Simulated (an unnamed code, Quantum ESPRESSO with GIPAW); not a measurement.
# CaTiF6: from the crystal structure to its NMR spectrum

What would the 19F NMR spectrum of CaTiF6 look like, and which site gives which line?

Method: DFT, PBEsol, plane-wave PAW (pslibrary 1.0.0 recipes), scalar-relativistic, GIPAW; a patched development version of the program, in Quantum ESPRESSO with GIPAW 8.0dev (patched build).

## (1) Set-up

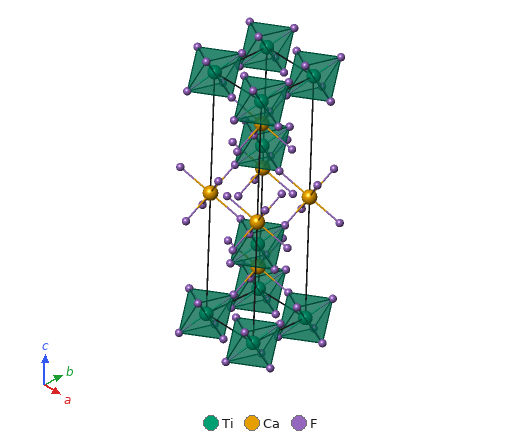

The cell as given, slightly off an axis (titanium teal, calcium orange, fluorine purple). This picture shows the conventional cell, with its axes. Some periodic images of atoms are drawn too.

The cell is a computed entry of the Materials Project; it need not be the form that is stable at ambient conditions.

This structure had its atoms relaxed beforehand (DFT, PBEsol, plane-wave PAW (pslibrary 1.0.0 recipes), Quantum ESPRESSO with GIPAW), starting from the database entry, since shieldings follow bond lengths closely.

## (2) The SCF step

First the ground state. The response equations take the occupied wavefunctions as exact, so conv_thr is set much tighter than for an energy. No empty states are asked for: the response is solved without them. The mesh has a spacing of 0.35 Å⁻¹ at most. The PAW files were made with ld1.x from the pslibrary 1.0.0 recipes, with GIPAW reconstruction switched on (the recipe of F slightly mended, as the packaged one fails to give a sound file).

Input file scf.in:

```
&control
  calculation = 'scf'
  prefix = 'x'
  outdir = './tmp/'
  pseudo_dir = './'
/
&system
  ibrav = 0
  nat = 8
  ntyp = 3
  ecutwfc = 60
  ecutrho = 580
  nbnd = 32
/
&electrons
  conv_thr = 1.0d-10
  mixing_beta = 0.7
  electron_maxstep = 100
/
ATOMIC_SPECIES
  Ti 47.867 Ti.pbesol-spn-kjpaw_psl.1.0.0-gipaw.UPF
  Ca 40.078 Ca.pbesol-spn-kjpaw_psl.1.0.0-gipaw.UPF
  F 18.998 F.pbesol-n-kjpaw_psl.1.0.0-gipaw.UPF
CELL_PARAMETERS angstrom
  2.78496798 1.60790201 4.77097422
  -2.78496798 1.60790201 4.77097422
  0.00000000 -3.21580403 4.77097422
ATOMIC_POSITIONS crystal
  Ti -0.00000000 0.00000000 -0.00000000
  Ca 0.50000000 0.50000000 0.50000000
  F 0.69098994 0.85599304 0.22608183
  F 0.14400696 0.77391817 0.30901006
  F 0.77391817 0.30901006 0.14400696
  F 0.30901006 0.14400696 0.77391817
  F 0.22608183 0.69098994 0.85599304
  F 0.85599304 0.22608183 0.69098994
K_POINTS automatic
  4 4 4 0 0 0
```

Launch:

```console
mpirun -np 4 pw.x -nk 4 -in scf.in > scf.out
```

The log of the run:

```text
using ibrav=0 with symmetry is DISCOURAGED, use correct ibrav instead

     bravais-lattice index     =            0
     lattice parameter (alat)  =      10.8727  a.u.
     unit-cell volume          =     865.0370 (a.u.)^3
     number of atoms/cell      =            8
     number of atomic types    =            3
     number of electrons       =        64.00
     number of Kohn-Sham states=           32
     kinetic-energy cutoff     =      60.0000  Ry
     charge density cutoff     =     580.0000  Ry
     scf convergence threshold =      1.0E-10
     mixing beta               =       0.7000
     number of iterations used =            8  plain     mixing
     Exchange-correlation= SLA-PW-PSX-PSC
                           (   1   4  10   8   0   0   0)
[...]
Ti               12.00    47.86700     Ti( 1.00)
     Ca               10.00    40.07800     Ca( 1.00)
     F                 7.00    18.99800     F ( 1.00)

      6 Sym. Ops., with inversion, found
[...]
number of k points=    14
[...]
Dense  grid:   204141 G-vectors     FFT dimensions: (  90,  90,  90)

     Smooth grid:    54309 G-vectors     FFT dimensions: (  54,  54,  54)

     Check: negative core charge=   -0.000002

     Initial potential from superposition of free atoms

     starting charge      63.9940, renormalised to      64.0000
     Starting wfcs are   42 randomized atomic wfcs

     Self-consistent Calculation

     iteration #  1     ecut=    60.00 Ry     beta= 0.70
     Davidson diagonalization with overlap
     ethr =  1.00E-02,  avg # of iterations =  1.4

     total energy              =    -666.39891020 Ry
     estimated scf accuracy    <       1.62295991 Ry

     iteration #  2     ecut=    60.00 Ry     beta= 0.70
     Davidson diagonalization with overlap
     ethr =  2.54E-03,  avg # of iterations =  7.3

     total energy              =    -663.79366728 Ry
     estimated scf accuracy    <      20.64143691 Ry

     iteration #  3     ecut=    60.00 Ry     beta= 0.70
     Davidson diagonalization with overlap
     ethr =  2.54E-03,  avg # of iterations =  7.3

     total energy              =    -667.37237418 Ry
     estimated scf accuracy    <       0.55733987 Ry

[...]
total energy              =    -667.35463015 Ry
[...]
iteration # 19     ecut=    60.00 Ry     beta= 0.70
     Davidson diagonalization with overlap
     ethr =  2.41E-13,  avg # of iterations =  2.5

     total energy              =    -667.35463015 Ry
     estimated scf accuracy    <          1.4E-10 Ry

     iteration # 20     ecut=    60.00 Ry     beta= 0.70
     Davidson diagonalization with overlap
     ethr =  2.17E-13,  avg # of iterations =  3.0

     End of self-consistent calculation
     [one-electron energies left out]

!    total energy              =    -667.35463015 Ry
     total all-electron energy =     -4261.186254 Ry
     estimated scf accuracy    <          1.7E-11 Ry

     The total energy is the sum of the following terms:
     one-electron contribution =    -324.29600701 Ry
     hartree contribution      =     189.58104772 Ry
     xc contribution           =     -87.03166885 Ry
     ewald contribution        =    -259.31692834 Ry
     one-center paw contrib.   =    -186.29107367 Ry

     convergence has been achieved in  20 iterations
[...]
JOB DONE.
```

It converged in 20 cycles to an estimated accuracy of 2e-11 Ry, on 14 irreducible k-points.

## (3) GIPAW: job nmr

The job finds the current that a weak uniform field induces (applied as a long wave, q_gipaw) and the field that this current makes at each nucleus. On atoms with p or d valence electrons much of the paramagnetic part arises close to the nucleus, where the PAW partial waves rebuild the true states. pawproj makes the reconstruction use the PAW data sets' own projectors.

Input file nmr.in:

```
&inputgipaw
  job = 'nmr'
  prefix = 'x'
  tmp_dir = './tmp/'
  restart_mode = 'from_scratch'
  verbosity = 'low'
  q_gipaw = 0.01
  spline_ps = .true.
  conv_threshold = 1.0d-11
  use_nmr_macroscopic_shape = .false.
  pawproj(1) = .true.
  pawproj(2) = .true.
  pawproj(3) = .true.
/
```

Launch:

```console
mpirun -np 4 gipaw.x -in nmr.in > nmr.out
```

The log of the run:

```text
[banner, memory and clock lines left out]
[a note of our patched build left out]

     Parallelizing q-star over 1 images

     IMPORTANT: XC functional enforced from input :
     Exchange-correlation= PBESOL
                           (   1   4  10   8   0   0   0)
     Any further DFT definition will be discarded
     Please, verify this is what you really want

     Check: negative core charge=   -0.000002
[...]
projs nearly linearly dependent: l=0  n1,n2= 1, 2  s=  0.99168239
[...]
WARNING: some symmetry operations do not permute x, y and z, so the susceptibility and the shape term are
     wrong: all shieldings move alike (in wurtzite BN nosym gave 13 and 6 ppm more at 3 and 6 points an axis).
     Run pw.x with nosym, and raise the mesh until the susceptibility stays

     alpha_pv=    109.8665 eV

     spline_ps is .false., expect some extrapolation errors

     q-space interpolation up to    72.00 Rydberg

     GIPAW job: nmr
     NMR macroscopic correction: no
[...]
Computing the magnetic susceptibility     isolve=0    ethr=  0.1000E-10
     Starting from scratch
     k-point #    1 of    14      pool #  1
[...]
End of magnetic susceptibility calculation

     f-sum rule (1st term):
           -55.7092          0.0000          0.0000
            -0.0000        -55.7092         -0.0000
            -0.0000         -0.0000        -55.7062

     f-sum rule (2nd term):
            -3.3119         -0.0000         -0.0000
             0.0000         -3.3119         -0.0000
             0.0000         -0.0000         -3.3150

     f-sum rule (should be   -59.0085):
           -59.0212         -0.0000         -0.0000
             0.0000        -59.0212         -0.0000
             0.0000         -0.0000        -59.0212

[... susceptibilities left out ...]
     Contributions to the NMR chemical shifts: -------------------------------

     Macroscopic shape contribution in ppm:                    0.00
             0.0000          0.0000          0.0000
             0.0000          0.0000          0.0000
             0.0000          0.0000          0.0000

     Core contribution in ppm:

     Atom  1  Ti  pos: ( -0.000000  0.000000  0.000000)  core sigma:        1408.31
     Atom  2  Ca  pos: (  0.000000 -0.000000  1.243829)  core sigma:        1264.01
     Atom  3  F   pos: ( -0.079868  0.305960  1.470260)  core sigma:         305.83
     Atom  4  F   pos: ( -0.304903  0.083812  1.017399)  core sigma:         305.83
     Atom  5  F   pos: (  0.225035  0.222148  1.017399)  core sigma:         305.83
     Atom  6  F   pos: (  0.079868 -0.305960  1.017399)  core sigma:         305.83
     Atom  7  F   pos: ( -0.225035 -0.222148  1.470260)  core sigma:         305.83
     Atom  8  F   pos: (  0.304903 -0.083812  1.470260)  core sigma:         305.83

     Bare contribution in ppm:

     Atom  1  Ti  pos: ( -0.000000  0.000000  0.000000)  bare sigma:        -157.93
[...]
Atom  2  Ca  pos: (  0.000000 -0.000000  1.243829)  bare sigma:         115.34
[...]
Atom  3  F   pos: ( -0.079868  0.305960  1.470260)  bare sigma:          36.64
[...]
Atom  4  F   pos: ( -0.304903  0.083812  1.017399)  bare sigma:          36.64
[...]
Atom  5  F   pos: (  0.225035  0.222148  1.017399)  bare sigma:          36.64
[...]
Atom  6  F   pos: (  0.079868 -0.305960  1.017399)  bare sigma:          36.64
[...]
Atom  7  F   pos: ( -0.225035 -0.222148  1.470260)  bare sigma:          36.64
[...]
Atom  8  F   pos: (  0.304903 -0.083812  1.470260)  bare sigma:          36.64
[...]
Diamagnetic contribution in ppm:

     Atom  1  Ti  pos: ( -0.000000  0.000000  0.000000)  dia sigma:          13.67
[...]
Atom  2  Ca  pos: (  0.000000 -0.000000  1.243829)  dia sigma:          -3.48
[...]
Atom  3  F   pos: ( -0.079868  0.305960  1.470260)  dia sigma:          43.14
[...]
Atom  4  F   pos: ( -0.304903  0.083812  1.017399)  dia sigma:          43.14
[...]
Atom  5  F   pos: (  0.225035  0.222148  1.017399)  dia sigma:          43.14
[...]
Atom  6  F   pos: (  0.079868 -0.305960  1.017399)  dia sigma:          43.14
[...]
Atom  7  F   pos: ( -0.225035 -0.222148  1.470260)  dia sigma:          43.14
[...]
Atom  8  F   pos: (  0.304903 -0.083812  1.470260)  dia sigma:          43.14
[...]
Paramagnetic contribution in ppm:

     Atom  1  Ti  pos: ( -0.000000  0.000000  0.000000)  para sigma:        -441.32
[...]
Atom  2  Ca  pos: (  0.000000 -0.000000  1.243829)  para sigma:        -483.50
[...]
Atom  3  F   pos: ( -0.079868  0.305960  1.470260)  para sigma:         -42.40
[...]
Atom  4  F   pos: ( -0.304903  0.083812  1.017399)  para sigma:         -42.40
[...]
Atom  5  F   pos: (  0.225035  0.222148  1.017399)  para sigma:         -42.40
[...]
Atom  6  F   pos: (  0.079868 -0.305960  1.017399)  para sigma:         -42.40
[...]
Atom  7  F   pos: ( -0.225035 -0.222148  1.470260)  para sigma:         -42.40
[...]
Atom  8  F   pos: (  0.304903 -0.083812  1.470260)  para sigma:         -42.40
[...]
Paramagnetic US occ-occ contribution in ppm:

     Atom  1  Ti  pos: ( -0.000000  0.000000  0.000000)  para_oo sigma:         -11.85
[...]
Atom  2  Ca  pos: (  0.000000 -0.000000  1.243829)  para_oo sigma:          -4.33
[...]
Atom  3  F   pos: ( -0.079868  0.305960  1.470260)  para_oo sigma:           2.56
[...]
Atom  4  F   pos: ( -0.304903  0.083812  1.017399)  para_oo sigma:           2.56
[...]
Atom  5  F   pos: (  0.225035  0.222148  1.017399)  para_oo sigma:           2.56
[...]
Atom  6  F   pos: (  0.079868 -0.305960  1.017399)  para_oo sigma:           2.56
[...]
Atom  7  F   pos: ( -0.225035 -0.222148  1.470260)  para_oo sigma:           2.56
[...]
Atom  8  F   pos: (  0.304903 -0.083812  1.470260)  para_oo sigma:           2.56
[...]
Paramagnetic US L_R Q_R contribution in ppm:

     Atom  1  Ti  pos: ( -0.000000  0.000000  0.000000)  para_lq sigma:        -788.22
[...]
Atom  2  Ca  pos: (  0.000000 -0.000000  1.243829)  para_lq sigma:         267.68
[...]
Atom  3  F   pos: ( -0.079868  0.305960  1.470260)  para_lq sigma:        -342.54
[...]
Atom  4  F   pos: ( -0.304903  0.083812  1.017399)  para_lq sigma:        -342.54
[...]
Atom  5  F   pos: (  0.225035  0.222148  1.017399)  para_lq sigma:        -342.54
[...]
Atom  6  F   pos: (  0.079868 -0.305960  1.017399)  para_lq sigma:        -342.54
[...]
Atom  7  F   pos: ( -0.225035 -0.222148  1.470260)  para_lq sigma:        -342.54
[...]
Atom  8  F   pos: (  0.304903 -0.083812  1.470260)  para_lq sigma:        -342.54
[...]
Total NMR chemical shifts in ppm: ---------------------------------------
     (adopting the Simpson convention for anisotropy and asymmetry)-----------

     Atom  1  Ti  pos: ( -0.000000  0.000000  0.000000)  Total sigma:          22.66
            18.8745        -16.3071         -0.0000
            16.3071         18.8745         -0.0000
             0.0000         -0.0000         30.2207

     Ti      1    anisotropy:     11.35    eta:    0.0000
[...]
Atom  2  Ca  pos: (  0.000000 -0.000000  1.243829)  Total sigma:        1155.72
          1153.9705          6.9785          0.0000
            -6.9785       1153.9705         -0.0000
            -0.0000         -0.0000       1159.2124

     Ca      2    anisotropy:      5.24    eta:    0.0000
[...]
Atom  3  F   pos: ( -0.079868  0.305960  1.470260)  Total sigma:           3.23
          -130.1712         68.0140         49.8114
            60.2384        134.4282        213.5043
            46.8643        214.0426          5.4327

     F       3    anisotropy:    457.07    eta:    0.0280
[...]
Atom  4  F   pos: ( -0.304903  0.083812  1.017399)  Total sigma:           3.23
[... its tensor is left out ...]
     Atom  5  F   pos: (  0.225035  0.222148  1.017399)  Total sigma:           3.23
[... its tensor is left out ...]
     Atom  6  F   pos: (  0.079868 -0.305960  1.017399)  Total sigma:           3.23
[... its tensor is left out ...]
     Atom  7  F   pos: ( -0.225035 -0.222148  1.470260)  Total sigma:           3.23
[... its tensor is left out ...]
     Atom  8  F   pos: (  0.304903 -0.083812  1.470260)  Total sigma:           3.23
[... its tensor is left out ...]
```

The f-sum rule is met to 0.013 of 59.0 (0.02 %). Converged shieldings require that this miss be small, but a small miss does not prove them. gipaw.x warns that with these symmetry operations the susceptibility and the shape term are unreliable; the other terms are not touched.

From the symmetric part of each tensor, with principal values σ11 ≤ σ22 ≤ σ33: σ_iso is their mean, the span is σ33 − σ11 and the skew 3(σ_iso − σ22)/span. (gipaw.x prints an anisotropy in another convention.)

| site | atom no. | atoms in cell | σ_iso (ppm) | span (ppm) | skew |
| --- | --- | --- | --- | --- | --- |
| Ti | 1 | 1 | 23 | 11 | 1.00 |
| Ca | 2 | 1 | 1156 | 5 | 1.00 |
| F | 3 | 6 | 3.2 | 461.3 | 0.96 |

The macroscopic shape term is switched off. For a spherical sample the valence susceptibility of this run would add about 4 ppm to every site, a rough estimate, since the susceptibility converges slowly and lacks part of the PAW terms, above all in hexagonal and trigonal cells. Differences within the crystal don't depend on it, but shieldings of different compounds can't be compared to better than a few ppm without it.

An axis of order three or more runs through Ti and Ca, so two principal values coincide and the skew is ±1. In this run the largest span is that of F (site symmetry 1), with principal values -153.4, -144.9 and 307.9 ppm.

## (4) Quadrupolar couplings

43Ca and 47Ti have a quadrupole moment, which couples to the field gradient and broadens the lines. The gradient is a property of the ground-state density and needs no response; it is taken from a second code that counts the whole PAW charge. C_Q = eQV_zz/h, with Q = -0.0408 barn for 43Ca, 0.302 barn for 47Ti.

This step: DFT, PBEsol, plane-wave PAW, default files (PAW set soft_2), scalar-relativistic, field gradients (unnamed code), on the same atoms.

Input file input.yaml:

```yaml
crystal:
  lattice:
    - [2.78496798, 1.6079020129, 4.770974222]
    - [-2.78496798, 1.6079020129, 4.770974222]
    - [0.0, -3.2158040259, 4.770974222]
  atoms:
    - { symbol: Ti, position: [0.0, 0.0, 0.0] }
    - { symbol: Ca, position: [0.5, 0.5, 0.5] }
    - { symbol: F, position: [0.6909899371, 0.8559930366, 0.2260818255] }
    - { symbol: F, position: [0.1440069634, 0.7739181745, 0.3090100629] }
    - { symbol: F, position: [0.7739181745, 0.3090100629, 0.1440069634] }
    - { symbol: F, position: [0.3090100629, 0.1440069634, 0.7739181745] }
    - { symbol: F, position: [0.2260818255, 0.6909899371, 0.8559930366] }
    - { symbol: F, position: [0.8559930366, 0.2260818255, 0.6909899371] }
kpoints:
  mp_grid: { grid: [4, 4, 4] }
scf:
  occupations: { method: fixed }
hamiltonian:
  xc: pbesol
  pseudopotentials: { kind: paw, frozen_core: stored }
output:
  forces: false
  stress: false
  efg: { quadrupole_moments_barn: { Ti: 0.302, Ca: -0.0408 } }
  write_density: true
  write_potential: true
  elf: true
  volumetric_format: npy
```

Launch:

```console
dft run input.yaml --threads 4 --pin off --max-ram 8192MiB --backend cpu --events-out ev --progress --plain --runs-dir out
```

The log of the run:

```text
[... set-up, SCF cycles and energies left out ...]
--- PAW observables at the nuclei: V_zz in 10²¹ V/m², potentials from the cell's mean, atoms counted from 1 ---
  atom   1  Ti V_zz =    -0.185007   η = 0.0000   by run symmetry: allowed   C_q = -1.3510 MHz
  atom   2  Ca V_zz =    -0.232360   η = 0.0000   by run symmetry: allowed   C_q = +0.2292 MHz
  atom   3  F  V_zz =    +5.994899   η = 0.0691   by run symmetry: allowed
  atom   4  F  V_zz =    +5.994899   η = 0.0691   by run symmetry: allowed
  atom   5  F  V_zz =    +5.994899   η = 0.0691   by run symmetry: allowed
  atom   6  F  V_zz =    +5.994899   η = 0.0691   by run symmetry: allowed
  atom   7  F  V_zz =    +5.994899   η = 0.0691   by run symmetry: allowed
  atom   8  F  V_zz =    +5.994899   η = 0.0691   by run symmetry: allowed
--- Band table (eV; the first three rows and the last of 14) ---
  k-point 0: bands = ["-55.3594", "-35.8729", "-31.8122", "-31.8122", "-31.8094", "-20.3852", "-20.0683", "-20.0683", "-19.9474", "-19.9303", "-19.9303", "-16.7312", "-16.7312", "-16.7170", "-3.4348", "-3.4348", "-3.2548", "-2.8052", "-2.7789", "-2.7789", "-2.0694", "-2.0694", "-1.9998", "-1.0515", "-0.9225", "-0.9225", "-0.8430", "-0.8323", "-0.8323", "-0.5632", "-0.4541", "-0.4541", "4.5479", "4.5479", "4.5548", "7.0471", "7.0471", "7.6863", "9.4902", "9.5109"]
  k-point 1: bands = ["-55.3594", "-35.8729", "-31.8123", "-31.8122", "-31.8093", "-20.4586", "-20.2016", "-20.1904", "-19.8346", "-19.7986", "-19.7875", "-16.7628", "-16.7523", "-16.7404", "-3.3037", "-3.2990", "-3.0971", "-2.7046", "-2.6790", "-2.6382", "-2.2068", "-2.1421", "-2.0574", "-1.2164", "-1.1448", "-1.1189", "-0.9386", "-0.9038", "-0.8611", "-0.5417", "-0.4900", "-0.4731", "4.5978", "4.6083", "4.6250", "7.1937", "7.2206", "8.3359", "9.4153", "9.4491"]
  k-point 2: bands = ["-55.3594", "-35.8729", "-31.8123", "-31.8122", "-31.8093", "-20.5141", "-20.2719", "-20.2567", "-19.7542", "-19.7142", "-19.7002", "-16.7957", "-16.7736", "-16.7635", "-3.1506", "-3.1255", "-2.8831", "-2.5664", "-2.4741", "-2.4340", "-2.4029", "-2.2876", "-2.1630", "-1.5816", "-1.4425", "-1.3220", "-0.9853", "-0.8808", "-0.8073", "-0.5679", "-0.5361", "-0.5058", "4.6448", "4.6636", "4.6967", "7.3518", "7.4096", "9.2441", "9.3779", "9.4201"]
  k-point 13: bands = ["-55.3594", "-35.8730", "-31.8122", "-31.8122", "-31.8093", "-20.5250", "-20.2587", "-20.2587", "-19.7564", "-19.7053", "-19.7053", "-16.7847", "-16.7752", "-16.7752", "-3.1477", "-3.1477", "-2.8435", "-2.5152", "-2.4683", "-2.4683", "-2.3029", "-2.2789", "-2.2789", "-1.5580", "-1.3951", "-1.3951", "-0.9768", "-0.8669", "-0.8669", "-0.5612", "-0.5472", "-0.5472", "4.6587", "4.6995", "4.6995", "7.3892", "7.3892", "9.2219", "9.3972", "9.3972"]

[the lines on potentials at the nuclei are left out]
```

It took 2.1 s on 4 threads; peak memory 0.46 GiB; 6.6 s of CPU time.

Among nuclei of half-integer spin the second-order effect is largest for 47Ti on Ti (spin 5/2, C_Q -1.35 MHz): at 9.4 T it moves the centre of gravity of the MAS line by -21 ppm from δ_iso, and by a quarter of that at twice the field, by δ_Q = −(3/40)(C_Q/ν0)²(1 + η²/3)[I(I+1) − 3/4]/[I²(2I−1)²] × 10⁶ ppm with ν0 = 22.6 MHz.

(Part 1 of 2 ends here.)

[Banner, clock, file and message-heading lines were taken out of the pw.x and gipaw.x logs.]

[Logs are printed without paths, hosts, clocks, repeated set-up lines and the standing remarks that a program may print on its own settings, such as how far it seeks lower states.]

[Hosts, paths, dates, database ids (printed as entryN), source tags and the programs' standing remarks are cut or masked in the printed files.]

[Where no reference line passes its bar on scatter, no shift is given, so a measured shift of this compound may stand uncompared.]
